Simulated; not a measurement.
# Lattice dynamics of SbAs (R3m), part 2 of 2

Wanted: phonon frequencies of SbAs (R3m) and what follows from them.

DFT PBEsol, scalar-relativistic, plane waves, PAW.

So far: The structure; Relaxation; Relaxing to small forces for the phonons. The relaxed cell has a = 4.056, c = 10.534 Å (conventional setting).

## (3) Relaxing to small forces for the phonons (continued)

Little changed from the start: no atom moved by 0.005 Å and no cell edge by 0.1 %.

Numbers from this step:

| Property | Result |
| --- | --- |
| pressure | 5.95e-4 GPa |

The largest force component left is 0.67 meV/Å and the pressure is 0.001 GPa, within the tolerances set. The cell now holds 25.01 Å³/atom.

## (4) Modes at Γ

The zone centre is the only wavevector solved here; it holds the modes that light can see, as far as symmetry allows. No field response is asked, since the mesh shows no gap.

Input file input.yaml:

```yaml
crystal:
  lattice:
    - [2.0278935459, 1.1708048846, 3.5113624308]
    - [-2.0278935459, 1.1708048846, 3.5113624308]
    - [0.0, -2.3416097693, 3.5113624308]
  atoms:
    - { symbol: Sb, position: [0.2337239347, 0.2337239347, 0.2337239347] }
    - { symbol: As, position: [0.7662740653, 0.7662740653, 0.7662740653] }
kpoints:
  mp_grid: { grid: [15, 15, 15] }
hamiltonian:
  xc: pbesol
scf:
  occupations: { method: methfessel_paxton, width: 0.2 }
output:
  eigenvalues: true
phonons:
  method: dfpt
```

Started as:

```console
dft run input.yaml --threads 4 --pin off --max-ram 14336MiB --backend cpu --events-out ev --progress --plain --runs-dir out
```

Numbers of over 12 decimals in the logs are rounded to 6 here.

The program printed:

```text
[...]
Crystal: 2 atoms, lattice volume = 50.021 Å³
Basis set: ecut = 420 eV, 965 PW (Γ), exchange–correlation on 60×60×60 points (8 copies of the dense FFT grid, shifted against one another)
Bands: 19, of which v1, the nominal top of the filled ones, is band 15 counted from 1 (14 counted from 0)
Symmetry: 6 space group operations
k-points: 904 of 3375 (irreducible under 2 space group operations, time reversal used)
[...]
SCF iter   1: F=—  HF=-11221.129594 eV  |F-HF|=—  |Δ(HF+E_count)|=         —  Δρ=3.32e-3  dr2=9.03e-3  ethr=1.77e-3  ⟨swp⟩=5.2  Hψ=81372  notcnv=0
[...]
SCF iter  11: F=-11221.125748 eV  HF=-11221.125748 eV  |F-HF|=1.82e-12  |Δ(HF+E_count)|=  1.82e-12  S|Δr|=    0.00e0  Δρ=6.40e-8  dr2=3.35e-12  ethr=1.00e-12  ⟨swp⟩=5.3  Hψ=66482  notcnv=0
SCF 1 converged in 11 iterations: F = -11221.125748 eV  dr2 = 3.35e-12
[...]
DFPT response loops at Γ: preconditioner auto → Kerker (q_TF=auto, 2.505 Å⁻¹) (partly filled bands, converged f_vac=0.000); β = 1.00, the filter's whole step (`scf.mixing.beta` (0.50) is not read by the response loops under this deck's `scf.mixing.preconditioner`; to damp them name `kerker` or `kerker_dos`, under which they read `scf.mixing.beta`, and type it under 1.00, their step now; both keys bind the ground state too); Broyden in place of MSR1
SCF converged after 11 iterations
[...]
Free energy (F): -11221.125748 eV
[...]
Internal energy: -11221.127197 eV  (E = F + TS)
E sigma→0 (E₀):  -11221.126110 eV
Entropy (-TS):   0.001450 eV (0.725 meV/atom)
Fermi energy:    10.605046 eV
[...]
--- Band table (eV; the first three rows and the last of 904) ---
  k-point 0: bands = [... 11 lower, 5.4864, 8.5011, 8.7234, 8.7234, 13.0938, 13.8047, 13.8047, 16.3441]
  k-point 1: bands = [... 11 lower, 5.2406, 8.5233, 8.7099, 8.8168, 13.0655, 13.6416, 13.6641, 16.0597]
  k-point 2: bands = [... 11 lower, 4.6211, 8.5281, 8.6751, 9.0619, 12.8937, 13.2355, 13.2769, 15.7330]
  k-point 903: bands = [... 11 lower, 1.0310, 8.3489, 8.9851, 10.2672, 10.9417, 11.1611, 12.6104, 18.1404]
--- Phonons (Γ-DFPT): 4 representative perturbations + reference, on 904 of 3375 k-points (Σ response iterations 12) ---
  k mesh reduced under 2 symmetry operations, with k and −k counted as one. Each operation leaves every solved perturbation unchanged. A smaller set is not used because it would not reduce the number of displacements times k-points to solve
  ASR residual: 3.830e-5 → 0.000e0 eV/Å²; symmetrization residual: 4.531e-5 eV/Å²
  ASR residual per site (eV/Å²): 3.83e-5 1.23e-5
  Γ frequencies (cm⁻¹): 0.00 0.00 0.00 120.24 120.24 173.60
  non-analytic LO–TO correction: not included (Born effective charges unavailable; polar crystals: no LO–TO splitting at Γ)
```

Wall time 90 s (4 threads of Arm Neoverse V2, shared host); peak memory 2.6 GiB; 5.7 min of CPU time.

In the SCF lines HF is the Harris–Foulkes energy and dr2 the Hartree energy of the density residual, in eV; the loop may stop once dr2 is under the threshold and the program's other checks hold. Hψ counts applications of the Hamiltonian.

Numbers from this step:

```
sum-rule residual before enforcement                    : 3.83e-5 eV/Å²
point group                                             : 3m
highest optical mode at the zone centre (no LO-TO term) : 173.6 cm⁻¹
lowest optical zone-centre mode                         : 120.2 cm⁻¹
```

Patterns of degenerate modes are one choice out of their space. Modes at Γ, with each element's share of the kinetic energy:

```csv
mode,frequency (cm⁻¹),symmetry,Sb %,As %
1,0.0,acoustic,62,38
2,0.0,acoustic,62,38
3,0.0,acoustic,62,38
4,120.2,E,38,62
5,120.2,E,38,62
6,173.6,A1,38,62
```

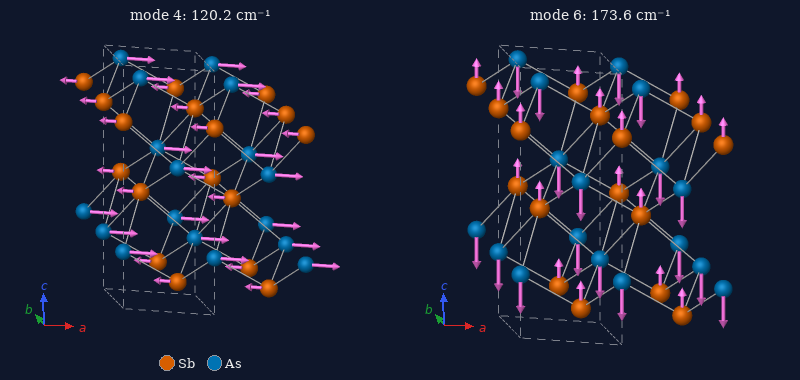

Displacement patterns of modes 4 and 6 at Γ; arrows are exaggerated. 2×2×1 conventional cells are drawn. Some periodic images of atoms are drawn too.

Before it was imposed, the acoustic sum rule was missed by 3.8e-5 eV/Å². Small misses are needed for a sound result but don't prove that mesh and cutoff are converged. The lowest optical mode is real, 120 cm⁻¹.

## (5) What came out

```
space group after relaxation (within 0.01 Å)            : R3m
volume per atom                                         : 25.0 Å³
electronic character                                    : no gap on this mesh
highest optical mode at the zone centre (no LO-TO term) : 174 cm⁻¹
lowest optical zone-centre mode                         : 120 cm⁻¹
imaginary modes at Γ (the only wavevector solved)       : none
```

The structure is stable against zone-centre distortions, since no mode there is imaginary; other wavevectors were not solved, so zone-boundary instabilities are untested. The optical modes at Γ span 120 to 174 cm⁻¹. No dispersion was computed. With no gap, or one that is small against the smearing, the frequencies hang on the k mesh and the smearing, most of all near Kohn anomalies. A semilocal functional can close a gap that the real compound would have, so the metallic treatment may be an artefact of the level. Spin-orbit coupling is left out, which can matter for the heavy elements here. These are harmonic frequencies at zero temperature: anharmonic shifts, linewidths and thermal expansion are left out.

[Logs are printed without paths, hosts, clocks, repeated set-up lines and the standing remarks that a program may print on its own settings, such as how far it seeks lower states.]

[Hosts, paths, dates, database ids (printed as entryN), source tags and the programs' standing remarks are cut or masked in the printed files.]
